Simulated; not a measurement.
# CaO (Fm-3m): Si_Ca, q = −1, part 2 of 2

Aim: the structure, spin and electronic states of Si_Ca in CaO (Fm-3m) with charge −1. The model is a cell of 54 host atoms with 1 Ca taken out and 1 Si put in.

Plane-wave PAW DFT, r2SCAN; relaxation and single points of a defect supercell at fixed charge in a uniform background.

So far: Set-up; Relaxing the atoms, r2SCAN.

**2. Relaxing the atoms, r2SCAN (continued)**

Level of this step: plane-wave PAW DFT, r2SCAN; relaxation of all atoms of a defect supercell at fixed charge in a uniform background; PAW set soft_1.

Relaxation path:

| step | energy less that of the first step (eV) | largest force component (eV/Å) |
| --- | --- | --- |
| 1 | 0.0000 | 0.7185 |
| 2 | 0.1422 | 0.9185 |
| 3 | -0.5160 | 0.3899 |
| 4 | -0.6172 | 0.6272 |
| 5 | -0.8405 | 0.9371 |
| 6 | -0.6213 | 5.6463 |
| 7 | -1.0362 | 0.9530 |
| 8 | -1.1799 | 0.4488 |
| 9 | -1.3822 | 0.9160 |
| 10 | -1.4896 | 0.2300 |
| 11 | -1.4661 | 0.7275 |
| 12 | -1.5351 | 0.2499 |
| 13 | -1.5932 | 0.3753 |
| 14 | -1.6461 | 0.0446 |
| 15 | -1.6461 | 0.0453 |
| 16 | -1.6468 | 0.0233 |
| 17 | -1.6471 | 0.0022 |

Relaxation steps 2, 6, 11 were tried and not accepted.

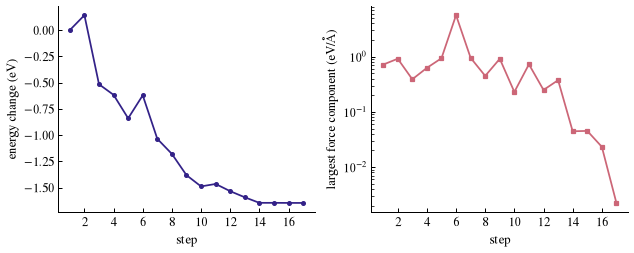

Energy and largest force along the relaxation.

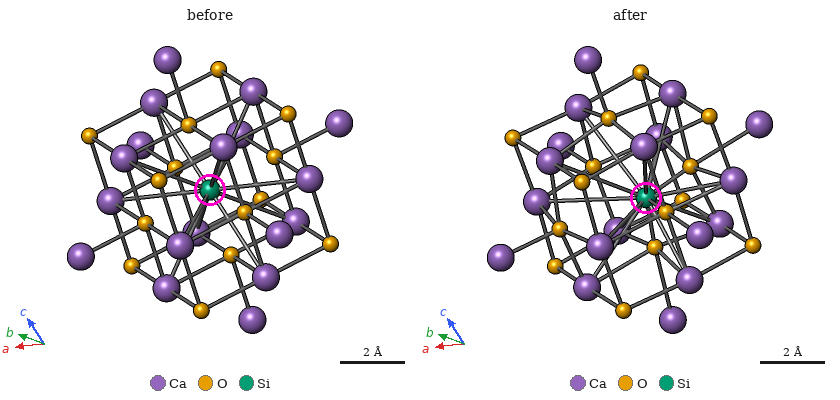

Before and after: the atoms that start within 5 Å of the centre. Si51, which moves most, is ringed if it is among them.

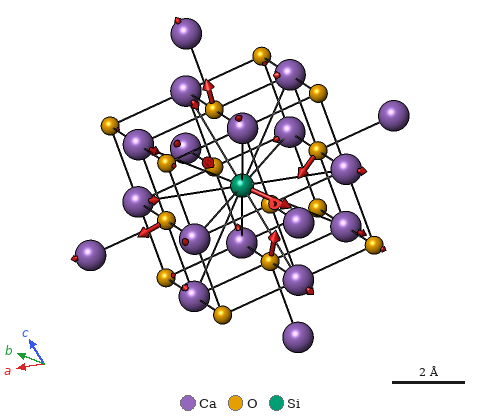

Displacements in the relaxation from the typed sites near the centre, exaggerated, the mean shift taken out; the longest in the cell stands for 0.51 Å.

The atoms that moved most (Å, from the sites as typed, ahead of the random displacement, the mean shift of all atoms taken out):

| atom | dx | dy | dz | length |
| --- | --- | --- | --- | --- |
| Si51 | -0.296 | -0.296 | -0.296 | 0.512 |
| O32 | -0.121 | 0.292 | -0.121 | 0.338 |
| O44 | 0.292 | -0.121 | -0.121 | 0.338 |
| O28 | -0.120 | -0.120 | 0.292 | 0.338 |
| O46 | -0.020 | 0.301 | -0.020 | 0.302 |
| O34 | 0.301 | -0.020 | -0.020 | 0.302 |
| O50 | -0.020 | -0.020 | 0.301 | 0.302 |
| Ca15 | -0.007 | -0.096 | -0.096 | 0.136 |

The largest force component ends at 0.0022 eV/Å, within the tolerance of 0.02 eV/Å. The energy fell by 1.65 eV, counted from the randomly displaced start.

Neighbours of Si51 at the end:

```csv
atom,distance (Å)
O28,1.826
O44,1.826
O32,1.826
O50,3.020
O46,3.020
O34,3.020
Ca45,3.094
Ca33,3.094
Ca49,3.094
```

Among the atoms that came to bonding distance: O28–Si51 1.83 Å (from 2.40); O32–Si51 1.83 Å (from 2.40); O44–Si51 1.83 Å (from 2.40).

**3. Single point**

Defect states can disperse in a cell of this size, so the energy is taken again at a 2×2×2 shifted mesh, on the relaxed structure. This run also reports how far each state near the gap is spread, and the spin density at the nuclei.

The sampling is now a 2×2×2 shifted mesh.

Contents of qm1_M1.point/input.yaml:

```yaml
crystal:
  checkpoint: "../qm1_M1.relax.run"
  host: checkpoint
total_charge: -1
basis:
  ecutwfc: 500
  xc_grid: 2
hamiltonian:
  xc: r2scan
  pseudopotentials: { kind: paw, paw: { folder: soft_1 } }
kpoints:
  mp_grid: { grid: [2, 2, 2], shift: [0.5, 0.5, 0.5] }
magnetization:
  spin_polarized: true
  initial_magnetization: 1
  spin_locking: { lock_magnetization: hard }
scf:
  occupations: { method: fermi_dirac, width: 0.01 }
  max_iter: 100
output:
  forces: true
  eigenvalues: true
  charged_corrections:
    epsilon: 3.85
    static_epsilon: 16.67
    defect_position: [0.666667, 0.666667, 0.333333]
  eigenstates: { localisation: true }
  populations: true
  efg: {}
  band_densities: [{ bands: [v1, v1] }, { bands: [c1, c1] }]
  write_density: true
  write_potential: true
  volumetric_format: npy
checkpoint:
  read: "../qm1_M1.relax.run"
  write: "../qm1_M1.point.run"
  compress: false
  write_wavefunctions: false
  write_every: 100000
```

Started as:

```console
$ dft run input.yaml --threads 4 --pin off --max-ram 15073MiB --backend cpu --events-out ev --progress --plain --runs-dir out
```

Numbers of over 12 decimals in the logs are rounded to 6 here.

The program printed:

```text
[...]
Warning: the atoms were moved onto the symmetric positions of the space group found under crystal.symmetry.tolerance 1.0e-5 (fractional; [...]
[...]
Warning: checkpoint.read: the run can stay near the saved state's solution: 40 site(s) moved relative to the saved geometry (max |Δs| = 7.691e-6 fractional); [...]
crystal.checkpoint: the structure is that of <dir>, a `relax` run, at its step 17: its result, under r2scan at a charge of -1 e; 54 atoms read, 0 with a starting moment; crystal.structure_sha256 for this input is
[...]
Crystal: 54 atoms, lattice volume = 744.345 Å³
Basis set: ecut = 500 eV, 18883 PW (Γ), exchange–correlation on 150×150×150 points (8 copies of the dense FFT grid, shifted against one another)
Bands: 268, of which v1, the nominal top of the filled ones, is band 214 counted from 1 (213 counted from 0)
Symmetry: 2 space group operations
[...]
k-points: 3 of 8 (time reversal used)
[...]
Starting moments: Σ|m| = 1 μB on 54 of 54 sites; this step starts from the density that it was given
[...]
SCF iter  10: F=-63441.054209 eV  HF=-63441.054209 eV  |F-HF|=4.42e-9  |Δ(HF+E_count)|=   7.26e-9  Δρ=8.31e-7 (↑8.07e-7 ↓8.31e-7)  dr2=9.25e-9  dr2_τ=3.62e-10  dr2_m=8.29e-11  M=1.000 μB ∫|m|=1.112 μB  ethr=7.83e-12  ⟨swp⟩=6.3  Hψ=7261  notcnv=0
SCF 1 converged in 10 iterations: F = -63441.054209 eV  dr2 = 9.25e-9
[...]
this state was not tested for a lower state beside it, because the mixer in use, unlike msr1, does not test its closes by its own steps (another_mixer; see scf.mixing.algorithm and scf.lower_state_search)
SCF converged after 10 iterations
Magnetization: 1.0000 μB (214.0000 up, 213.0000 down)
Absolute magnetization: 1.1126 μB (∫|ρ↑−ρ↓|, with the PAW one-centre terms)
[...]
Per-site moments (μB) at R_I (Å): [(0.00965175, 0.898851), (-0.00135595, 0.989325), (0.016416, 0.988277), [... 51 left out ...]
Free energy (F): -63441.054209 eV
[...]
Internal energy: -63441.051845 eV  (E = F + TS)
E sigma→0 (E₀):  -63441.053027 eV
Entropy (-TS):   -0.002364 eV (-0.044 meV/atom)
Fermi energy:    11.930984 (↑ 12.019445, ↓ 10.931492) eV
[...]
--- Forces (eV/Å), atoms counted from 1 ---
  atom   1  Ca     0.03349767     0.03349767    -0.05789899
  atom   2  O     -0.02362019    -0.02362019     0.02626694
  [... 12 atoms left out ...]
  atom  15  Ca    -0.02614195     0.02314760     0.02304392
  [... 12 atoms left out ...]
  atom  28  O     -0.02615174    -0.02615174    -0.03510111
  [... 3 atoms left out ...]
  atom  32  O     -0.02563411    -0.03506169    -0.02606696
  [... 1 atom left out ...]
  atom  34  O     -0.00842443     0.00269720     0.00280268
  [... 4 atoms left out ...]
  atom  39  Ca     0.02314760    -0.02614195     0.02304392
  [... 4 atoms left out ...]
  atom  44  O     -0.03506169    -0.02563411    -0.02606696
  [... 1 atom left out ...]
  atom  46  O      0.00269720    -0.00842443     0.00280268
  [... 3 atoms left out ...]
  atom  50  O      0.00259862     0.00259862    -0.00845091
  atom  51  Si     0.05426200     0.05426200     0.05466194
  [... 1 atom left out ...]
  atom  53  Ca     0.02339035     0.02339035    -0.02645248
  [... 1 atom left out ...]
  max |Σ_I F_I| component: 8.98e-3 eV/Å
--- PAW observables at the nuclei: V_zz in 10²¹ V/m², potentials from the cell's mean, atoms counted from 1 ---
  [... 28 lines on atoms farther from the defect left out ...]
  atom  15  Ca V_zz =    +1.955972   η = 0.3352   by run symmetry: allowed
            electrostatic potential = -2216.589093 V   contact ρ = 41613.857606 e/Å³   contact ρ_s (e/Å³): all electrons -0.016203, valence +0.004111
  [... 24 lines on atoms farther from the defect left out ...]
  atom  28  O  V_zz =    +5.368407   η = 0.1618   by run symmetry: allowed
[...]
atom  32  O  V_zz =    +5.368948   η = 0.1617   by run symmetry: allowed
[...]
atom  34  O  V_zz =    -2.349915   η = 0.0536   by run symmetry: allowed
[...]
atom  39  Ca V_zz =    +1.955972   η = 0.3352   by run symmetry: allowed
[...]
atom  44  O  V_zz =    +5.368948   η = 0.1617   by run symmetry: allowed
[...]
atom  46  O  V_zz =    -2.349915   η = 0.0536   by run symmetry: allowed
[...]
atom  50  O  V_zz =    -2.351012   η = 0.0532   by run symmetry: allowed
[...]
atom  51  Si V_zz =    -7.271500   η = 0.0002   by run symmetry: allowed
[...]
atom  53  Ca V_zz =    +1.957132   η = 0.3311   by run symmetry: allowed
[...]
--- Charged-cell corrections in eV (Makov–Payne, q = -1.000 e, ε = 3.850 of the electrons, 16.670 with the ions) ---
[...]
E_corr1          = +0.595995  (monopole, q²α_M/2εL)
  F Makov-Payne    = n/a  (the rows are of the electrons' constant alone; dft place-levels tells what screens the charge)
[...]
--- Band table (eV; the first three rows and the last of 6) ---
[...]
[... further k-points left out ...]
--- Löwdin populations: 54 sites ---
  site symbol       q [e]    m [muB]
     0     Ca      8.3312     0.0009
     1      O      7.3655    -0.0024
  [... 12 atoms left out ...]
    14     Ca      8.3394     0.0013
  [... 12 atoms left out ...]
    27      O      7.1140    -0.0008
  [... 3 atoms left out ...]
    31      O      7.1141    -0.0008
  [... 1 atom left out ...]
    33      O      7.3546    -0.0005
  [... 4 atoms left out ...]
    38     Ca      8.3394     0.0013
  [... 4 atoms left out ...]
    43      O      7.1141    -0.0008
  [... 1 atom left out ...]
    45      O      7.3546    -0.0005
  [... 3 atoms left out ...]
    49      O      7.3546    -0.0005
    50     Si      3.3939     0.0017
  [... 1 atom left out ...]
    52     Ca      8.3394     0.0013
  [... 1 atom left out ...]
  spilling = 0.020434 (of n_electrons = 427.000000)
--- Band densities, each state counted as filled ---
  window                                       electrons  max residual (eV)  cut levels
  bands: [v1, v1]                    1.000000 + 1.000000             1.5e-4           0
  bands: [c1, c1]                    1.000000 + 1.000000             1.6e-4           2
```

Run time: 3.1 min. Hardware: 4 threads of Arm Neoverse V2, shared host; peak memory 5.2 GiB; 12 min of CPU time.

Reading the cycles: dr2 is the Hartree energy of the density residual (eV), the measure of convergence; HF is the Harris–Foulkes estimate of the energy, which meets the free energy F at convergence.

Under r2SCAN at a 2×2×2 shifted mesh the largest force component on this structure is 0.09 eV/Å.

From eigenstates.tsv, first k-point; energies on the run's zero. The participation number counts the atoms that a state is spread over, of 54; bands count from 0.

| spin | band | energy (eV) | occupation | participation | largest share on | share |
| --- | --- | --- | --- | --- | --- | --- |
| down | 207 | 7.028 | 1.00 | 23.9 | O34 | 0.07 |
| down | 208 | 7.068 | 1.00 | 16.7 | O34 | 0.13 |
| down | 209 | 7.068 | 1.00 | 16.7 | O50 | 0.16 |
| down | 210 | 7.270 | 1.00 | 8.6 | O50 | 0.29 |
| down | 211 | 7.270 | 1.00 | 8.6 | O34 | 0.22 |
| down | 212 | 9.972 | 1.00 | 4.5 | Si51 | 0.43 |
| down | 213 | 12.060 | 0.00 | 43.8 | Ca5 | 0.04 |
| down | 214 | 12.090 | 0.00 | 43.7 | Ca27 | 0.03 |
| down | 215 | 12.090 | 0.00 | 43.7 | Ca31 | 0.03 |
| down | 216 | 12.498 | 0.00 | 40.5 | Ca7 | 0.05 |
| down | 217 | 12.566 | 0.00 | 39.7 | Ca29 | 0.06 |
| up | 208 | 7.068 | 1.00 | 16.7 | O34 | 0.13 |
| up | 209 | 7.068 | 1.00 | 16.7 | O50 | 0.16 |
| up | 210 | 7.270 | 1.00 | 8.7 | O50 | 0.29 |
| up | 211 | 7.270 | 1.00 | 8.7 | O34 | 0.22 |
| up | 212 | 9.968 | 1.00 | 4.5 | Si51 | 0.43 |
| up | 213 | 12.002 | 0.85 | 43.7 | Ca5 | 0.04 |
| up | 214 | 12.045 | 0.07 | 43.7 | Ca27 | 0.03 |
| up | 215 | 12.045 | 0.07 | 43.7 | Ca29 | 0.03 |
| up | 216 | 12.443 | 0.00 | 40.3 | Ca7 | 0.05 |
| up | 217 | 12.521 | 0.00 | 39.6 | Ca29 | 0.06 |
| up | 218 | 12.521 | 0.00 | 39.6 | Ca7 | 0.06 |

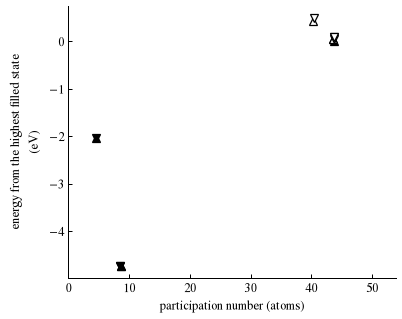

States next to the filling edge at the first k-point: energy against spread. Filled marks are occupied, open marks empty; triangles up and down are the spins.

Valence electrons by atom (Löwdin), nearest atoms first, with the excess over far atoms of the same element, which can also hold differences between inequivalent host sites (the log counts sites from 0):

| atom | distance from the centre (Å) | electrons | excess |
| --- | --- | --- | --- |
| Si51 | 0.51 | 3.394 | - |
| O28 | 2.11 | 7.114 | -0.253 |
| O44 | 2.11 | 7.114 | -0.253 |
| O32 | 2.11 | 7.114 | -0.253 |
| O46 | 2.70 | 7.355 | -0.013 |
| O34 | 2.70 | 7.355 | -0.013 |
| O50 | 2.70 | 7.355 | -0.013 |
| Ca53 | 3.25 | 8.339 | 0.004 |

The atoms' spheres hold 0.34 of the 1 μB, none over 0.02 μB.

Isotropic hyperfine couplings from the contact spin densities (Fermi contact term with core polarisation, no dipolar part), the largest:

```csv
atom,isotope,distance from the centre (Å),contact spin density (e/Å³),A (MHz)
Ca5,43Ca,5.87,-0.0410,1.8
Ca31,43Ca,5.85,-0.0380,1.7
Ca43,43Ca,5.85,-0.0380,1.7
Ca27,43Ca,5.86,-0.0379,1.7
Ca3,43Ca,5.86,-0.0378,1.7
Ca25,43Ca,5.87,-0.0377,1.7
Ca17,43Ca,5.86,-0.0377,1.7
Ca41,43Ca,5.86,-0.0377,1.7
Ca7,43Ca,4.80,-0.0299,1.3
Ca19,43Ca,4.80,-0.0299,1.3
```

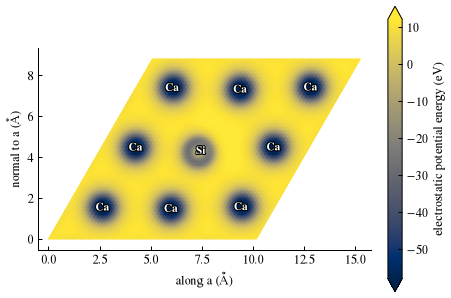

Electrostatic potential energy in the ac plane at fractional y = 0.667, through the centre, with atoms of Ca and Si within 0.45 Å of it. With pseudopotentials it is smooth inside the atoms' cores, unlike the true potential.

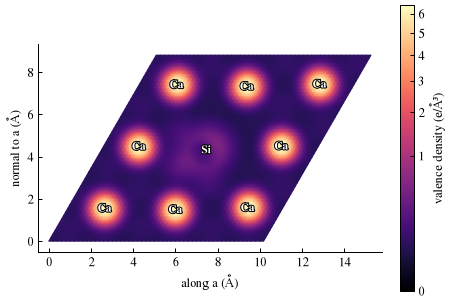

Valence density in the ac plane at fractional y = 0.667, through the centre, with atoms of Ca and Si within 0.45 Å of it. It is the smooth field of the valence electrons, not physical close to the nuclei. The colour scale is stretched toward low values.

From the caveats of place-levels on the r2SCAN run of this state at a 2×2×2 shifted mesh, each cut to its opening words:

- charge −1 (1 μB): it parts from the run at its places by a charge that spreads by about 3.1 Å along one vector (1.4 Å or more is wide), by its potential at epsilon 3.85, taken [...]
- charge −1 (1 μB): a band-filling correction moves a carrier to the host's band edge, which changes its energy by -0.443 eV
- charge −1 (1 μB): its alignment with the host at atomic sites is doubtful: the cell is too small to show whether the defect's potential has decayed: take a larger one
- charge −1 (1 μB): the far atoms show a dipole or second moment of the defect's charge, for which the correction takes or leaves out 0.183 eV: further moments aren't read, and [...]
- charge −1 (1 μB): its moments are held at its close (magnetization.spin_locking), by a field of 0.080 eV a Bohr magneton, and its energy and levels are of the state that this [...]
- charge −1 (1 μB): flagged: stability check not made

**4. Results**

```
charge                                                                 : −1
total moment                                                           : 1.00 μB, locked in the input
energy gained in the first finished relaxation of this state as set up : 1.65 eV, from the randomly displaced start
largest displacement from the ideal sites                              : 0.51 Å
neighbours of Si51                                                     : O 1.83, O 1.83, O 1.83, O 3.02, O 3.02, O 3.02 Å
move of Si51 off its site                                              : 0.51 Å
states at the filling edge                                             : filled in part
```

At charge −1 the cell relaxes by 1.65 eV from its start (a figure that depends in part on that start) in its first finished relaxation; after the last one (r2SCAN) atoms stand up to 0.51 Å from the ideal sites. place-levels (r2SCAN) holds charge −1 at 1 μB, and puts (0/−1) at 4.23 eV (with band filling) above the valence top, with a gap of 4.20 eV. The energy fell by 1.647 eV from the randomly displaced start; against the sites as typed, Si51 ends farthest off, by 0.51 Å, once the mean shift is taken out. Against a neutral run at the same places, place-levels reads the difference in charge as wide (3.12 Å where it is widest against the cell, wide from 1.44 Å); the carrier so read can be that of either run. Under r2SCAN at a 2×2×2 shifted mesh, some levels at the filling edge are filled in part, under a smearing of 0.01 eV. Under r2SCAN at a 2×2×2 shifted mesh, the place-levels run that reads this state adds a band-filling term of -0.44 eV, which it does where it finds carriers beyond a band edge of the host. Under r2SCAN the spin or a carrier reads as spread out; as far as it is, those hyperfine couplings shrink as the cell grows and aren't those of a centre alone. Keep in mind: r2SCAN makes the gap too small and tends to spread out bound carriers.

[Logs are printed without paths, hosts, clocks, repeated set-up lines and the standing remarks that a program may print on its own settings, such as how far it seeks lower states.]

[Hosts, paths, dates, database ids (printed as entryN), source tags and the programs' standing remarks are cut or masked in the printed files.]

[A defect's name tells the site on which it was built; relaxed atoms can leave that site.]

[For some hosts the program warned that the k-mesh of the response run may be too coarse for force constants and the static dielectric constant; such warnings are not shown here.]
